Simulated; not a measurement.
# Single-point calculation, with input and output: C (part 1 of 2)

C (slab, 22 atoms in the cell), computed with DFT PBE, scalar-relativistic, plane waves, PAW, no spin polarisation.

The structure derives from an entry of the Crystallography Open Database. It belongs to a series of runs on one base structure; here: clean surface. Figures and captions count atoms from 1; the log counts them from 0 in places.

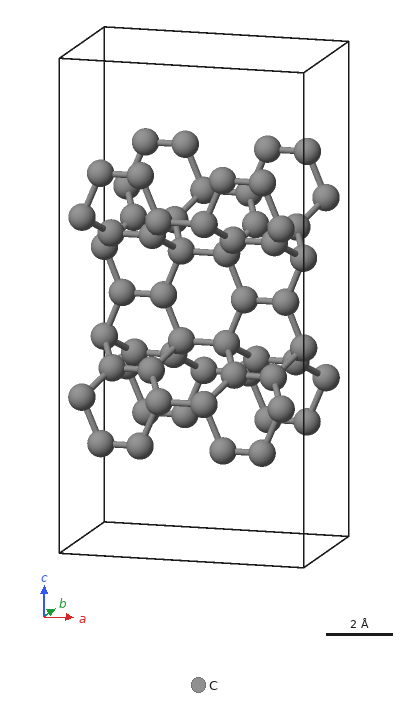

The structure (ball-and-stick view of the 2 × 1 repeat of the cell, with the vacuum cut short, seen slightly off an axis).

### Input
```yaml
crystal:
  lattice:
    - [3.88, 0.0, 0.0]
    - [0.0, 4.88999817, 0.0]
    - [0.0, 0.0, 28.4697255205]
  atoms:
    - { symbol: C, position: [0.66, 0.0, 0.351250313] }
    - { symbol: C, position: [0.34, 0.0, 0.351250313] }
    - { symbol: C, position: [0.816, 0.0, 0.400833542] }
    - { symbol: C, position: [0.184, 0.0, 0.400833542] }
    - { symbol: C, position: [0.66, 0.75, 0.4256251565] }
    - { symbol: C, position: [0.66, 0.25, 0.4256251565] }
    - { symbol: C, position: [0.34, 0.75, 0.4256251565] }
    - { symbol: C, position: [0.34, 0.25, 0.4256251565] }
    - { symbol: C, position: [0.816, 0.5, 0.450416771] }
    - { symbol: C, position: [0.184, 0.5, 0.450416771] }
    - { symbol: C, position: [0.6683207409, 0.5, 0.4994710616] }
    - { symbol: C, position: [0.3316792591, 0.5, 0.4994710616] }
    - { symbol: C, position: [0.8148709678, 0.5, 0.5487410027] }
    - { symbol: C, position: [0.1851290322, 0.5, 0.5487410027] }
    - { symbol: C, position: [0.6685490251, 0.2501464777, 0.5731619222] }
    - { symbol: C, position: [0.6685490251, 0.7498535223, 0.5731619222] }
    - { symbol: C, position: [0.3314509749, 0.2501464777, 0.5731619222] }
    - { symbol: C, position: [0.3314509749, 0.7498535223, 0.5731619222] }
    - { symbol: C, position: [0.8148961967, 0.0, 0.5978548044] }
    - { symbol: C, position: [0.1851038033, 0.0, 0.5978548044] }
    - { symbol: C, position: [0.6627504396, 0.0, 0.647093716] }
    - { symbol: C, position: [0.3372495604, 0.0, 0.647093716] }
basis:
  ecutwfc: 600.0
  fft_grid_basis: typed
kpoints:
  mp_grid: { grid: [15, 12, 1] }
hamiltonian:
  xc: pbe
  pseudopotentials: { kind: paw }
scf:
  occupations: { method: gaussian, width: 0.1 }
output:
  forces: true
  eigenvalues: true
  band_densities:
    - { e_range: [-2.0, -1.0] }
    - { e_range: [-1.0, -0.5] }
    - { e_range: [-0.5, -0.25] }
    - { e_range: [-0.25, 0.0] }
    - { e_range: [0.0, 0.25] }
    - { e_range: [0.25, 0.5] }
    - { e_range: [0.5, 1.0] }
    - { e_range: [1.0, 1.5] }
  band_residual_tolerance: 1.0e-05
  write_potential: true
  elf: true
  write_density: true
  volumetric_format: npy
efield:
  axis: 3
  dipole_correction: true
  ramp_width: 0.04
checkpoint:
  read: start.run
  write: ck
  compress: false
  write_wavefunctions: false
  write_every: 100000
```

Machine: 2 threads of Arm Neoverse N1, 98 GiB of memory available, shared host.

Launch command:
```bash
dft run input.yaml --threads 2 --pin off --max-ram 4423MiB --backend cpu --events-out ev --progress --plain --runs-dir out
```

### What the program printed
```
Engine: dft, aarch64-unknown-linux-gnu
Pseudopotentials: kind: paw
Pseudopotential: C, paw, valence charge 4, recommended cutoff 420 eV (normal), C.paw
Functional definition: PBE
  parameter kappa = 0.804
  parameter beta = 0.06672455060314922
  exchange = pbe_x(kappa = kappa, mu = beta*pi^2/3)
  correlation = pbe_c(beta = beta)
Crystal: 22 atoms, lattice volume = 540.162 Å³
Basis set: ecut = 600 eV, 18077 PW (Γ), exchange–correlation on 64×80×480 points (8 copies of the dense FFT grid, shifted against one another)
Bands: 66, of which v1, the nominal top of the filled ones, is band 44 counted from 1 (43 counted from 0)
Symmetry: 4 space group operations
Space group: Pmm2 (ITA 25), of the structure as read, at distance tolerance 8.1e-5 Å
k-points: 56 of 180
Non-local potential: C, projectors of the file, l = 0: 2, l = 1: 2, l = 2: 1
PAW form: soft (Blöchl's): semilocal exchange-correlation on the pseudo side does not see the compensation charge
PAW one-centre angular grid: C, 110 points (default); XC on 64 Gauss nodes
Initial density: read from a saved state, or passed on in memory by an earlier SCF of this step, an earlier step, the calling program or the single point that the run made first
Stability of the state it starts from, as read at its close in the unpolarized treatment: not read negative (Ritz values of 1 − χ₀K, real part plus size of imaginary part, from 1.1 to 1.3, by its mixing steps under the symmetry group of the SCF that read it)
Initial wavefunctions: pseudopotential atomic-orbital guess
Functional: x = pbe(κ = 0.804, μ = 0.2195149727645171), c = pbe(β = 0.06672455060314922)
iter 1 solved again at ethr=4.65e-5 eV; its pass at ethr=3.10e-3 eV (dr2=4.10e-2 eV) is discarded
SCF iter   1: F=—  HF=-5497.152939 eV  |F-HF|=—  |Δ(HF+E_count)|=         —  Δρ=7.75e-4  dr2=4.01e-2  ethr=4.65e-5  p=-0.009 e·Å  D=-3.09e-3 V/Å  ΔV_dip=0.09 eV  dr2_dipole=1.72e-2  V_vac-E_F(+/−)=6.71/6.62 eV  ⟨swp⟩=8.4  Hψ=37393  notcnv=0  defer=68
efield: sawtooth ramp at fractional position 0.9800 (handed on by an earlier solve), width 0.0400; the density the first Hamiltonian is built on has a dipole p = -0.009 e·Å; the dipole correction subtracts the counter field D = -3.09e-3 V/Å, which shifts the + side's vacuum level by +0.09 eV against the − side's; the planar-averaged density in the ramp window peaks in size at 8.4e-8 e/Å³
preconditioner: auto → LDOS  [metal: Δε(μ)=0.014 eV  Ē_g=14.164 eV  σ=0.100 eV  W_gap=0.08  n_scr=70 (ndim 8)  ℏωp=15.0 eV  f_vac=0.640  D(μ)=3.64/eV (n_scr^D=10)  β→1.0]
SCF iter   2: F=—  HF=-5497.151359 eV  |F-HF|=—  |Δ(HF+E_count)|=   1.58e-3  Δρ=2.08e-4  dr2=5.34e-4  ethr=4.56e-5  p=-0.001 e·Å  D=-2.29e-4 V/Å  ΔV_dip=0.01 eV  dr2_dipole=1.31e-4  V_vac-E_F(+/−)=6.68/6.67 eV  ⟨swp⟩=1.4  Hψ=4119  notcnv=0  defer=107
SCF iter   3: F=—  HF=-5497.151389 eV  |F-HF|=—  |Δ(HF+E_count)|=   3.04e-5  Δρ=1.17e-4  dr2=1.00e-4  ethr=6.07e-7  p=-0.000 e·Å  D=-2.75e-5 V/Å  ΔV_dip=0.00 eV  dr2_dipole=6.13e-6  V_vac-E_F(+/−)=6.68/6.68 eV  ⟨swp⟩=2.0  Hψ=5944  notcnv=0  defer=109
SCF iter   4: F=—  HF=-5497.151373 eV  |F-HF|=—  |Δ(HF+E_count)|=   1.62e-5  Δρ=3.00e-5  dr2=7.45e-6  ethr=1.14e-7  p=0.000 e·Å  D=1.03e-4 V/Å  ΔV_dip=-0.00 eV  dr2_dipole=5.76e-9  V_vac-E_F(+/−)=6.68/6.68 eV  ⟨swp⟩=2.0  Hψ=5345  notcnv=0  defer=109
SCF iter   5: F=—  HF=-5497.151162 eV  |F-HF|=—  |Δ(HF+E_count)|=   2.11e-4  Δρ=1.22e-5  dr2=1.59e-6  ethr=8.46e-9  p=0.000 e·Å  D=1.18e-4 V/Å  ΔV_dip=-0.00 eV  dr2_dipole=1.78e-8  V_vac-E_F(+/−)=6.68/6.68 eV  ⟨swp⟩=2.0  Hψ=5378  notcnv=0  defer=109
SCF iter   6: F=—  HF=-5497.151162 eV  |F-HF|=—  |Δ(HF+E_count)|=   1.18e-7  Δρ=5.01e-6  dr2=2.05e-7  ethr=1.80e-9  p=0.000 e·Å  D=1.25e-4 V/Å  ΔV_dip=-0.00 eV  dr2_dipole=1.35e-8  V_vac-E_F(+/−)=6.68/6.68 eV  ⟨swp⟩=2.0  Hψ=5216  notcnv=0  defer=109
SCF iter   7: F=-5497.151163 eV  HF=-5497.151162 eV  |F-HF|=4.48e-8  |Δ(HF+E_count)|=   2.15e-7  Δρ=1.28e-6  dr2=1.49e-8  ethr=1.14e-10  p=0.000 e·Å  D=1.32e-4 V/Å  ΔV_dip=-0.00 eV  dr2_dipole=5.43e-12  V_vac-E_F(+/−)=6.67/6.68 eV  ⟨swp⟩=40.6  Hψ=46154  notcnv=0
SCF 1 converged in 7 iterations: F = -5497.151163 eV  dr2 = 1.49e-8
  greatest PAW one-centre occupation: 0.693 electrons in one spin orbital (limit 2), on the C atom at site 7 (counted from 0), in its partial waves of l = 0
```

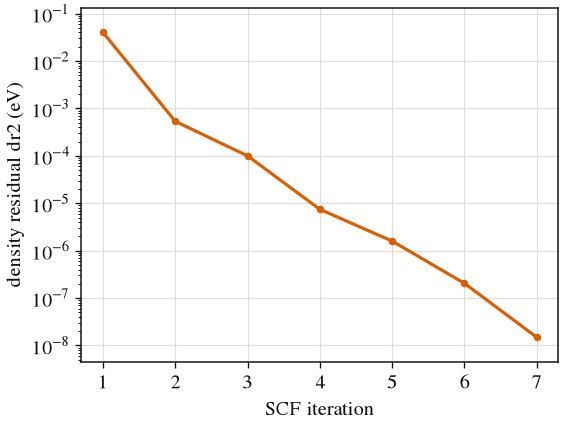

Convergence of the self-consistent field: density residual dr2 against the SCF iteration. The residual falls at every step.

```
WARN: The output density's exchange-correlation potential varies sharply where the density is thin. Do not read a vacuum level from v_tot or v_xc, or from such a field of the output density. On a cell that repeats whose density bears no net charge and no dipole along the vacuum's axis use v_es (v_loc + v_h of the components); under efield.dipole_correction with no amplitude use v_es + v_field, which holds any external_charges[].barrier, or the levels of the report's work_function block, which leave it out; under a non-zero efield.amplitude the vacuum is tilted and has no level; on a cell that repeats and bears such a dipole with no correction it is tilted too, and efield.dipole_correction with no amplitude gives each side of its ramp a level where efield: is served; in a cell that repeats whose density bears a net charge (total_charge, or a fill off its count) it is curved and has none; of a slab under crystal.periodic whose density bears no net charge use v_es, which has a level on each side, short of where the two are joined; of another it falls or rises all the way out and has none; of a slab beside external_charges read slab_vacuum_level instead, which it has where they leave it neutral. The grid or the basis barely resolves most such structure, and the values can differ between equally converged runs; as a rule a tighter scf.convergence.dr2_threshold does not remove it. Where the density itself ripples (under the LDA too) a higher basis.ecutwfc lessens it. The files hold the spikes' plane waves up to the density's cutoff. Files: v_tot_of_output_density and the like, and their columns of v_z.tsv (output.write_potential); v_xc_of_output_density and the like, and their columns of v_comp_z.tsv (output.write_potential_components). Measured: with its Gaussian average of σ = 0.25 Å subtracted twice, the exchange-correlation potential is over 0.1 eV at 642 of the grid points where the equally averaged density (valence and model cores) is under 1e-3 e/Å³, and 0.866 eV at the most among them, at an averaged density of 9.2e-4 e/Å³. The input density's (outcome.potential() and, of a run that writes arrays, v_tot and v_xc) is over 0.1 eV, so measured, at 670 points of its own thin density, 0.866 eV at the most. See output.write_potential in the manual, Limitations
SCF converged after 7 iterations
Free energy (F): -5497.151163 eV
Harris-Foulkes:  -5497.151162 eV  (|F-HF|=4.48e-8)
Internal energy: -5497.131831 eV  (E = F + TS)
E sigma→0 (E₀):  -5497.141497 eV
Entropy (-TS):   -0.019332 eV (-0.879 meV/atom)
Fermi energy:    -2.008914 eV
Dipole field:    D = 0.000134 V/Å  (p = 0.000399 e·Å, saw-weighted, corrected)
Work function:   Φ+ = 6.6749 eV   Φ− = 6.6787 eV
Levels:          The Fermi level and band energies are counted from a zero that moves with the ramp; work functions are not
--- Per-component energies (eV) ---
  E_band       = -903.602205
  E_kinetic    = 2027.469297
  E_local      = -85580.189839  (includes V_loc(G=0)·N_el)
  E_nonlocal   = 608.277786
  E_hartree    = 41752.395210
  E_xc         = -1060.017379
  E_vxc        = -1313.057720  (∫ρ·V_xc dr)
  E_paw        = -2186.657006  (= ΣΔE_a)
  E_vpaw       = -150.888302  (= ΣTr[D̂ρ^β])
  E_aug_tail   = 0.000029  (compensation charges beyond the density's cutoff)
  E_efield     = 0.000000  (sawtooth field / dipole correction)
  E_vefield    = 0.000206  (∫n·V_field dr)
  E_ewald      = 38941.590071
  E_smearing   = -0.019332  (= −TS)
  E_closure    = -0.000000  (closes the sum)
  Σ components = -5497.151163   (vs F -5497.151163, Δ=0.00e0)
```

Cost: the run behind this (22 atoms in its input) took 8.7 min of wall time on 2 threads of Arm Neoverse N1. The machine was shared, and the program was a development build.
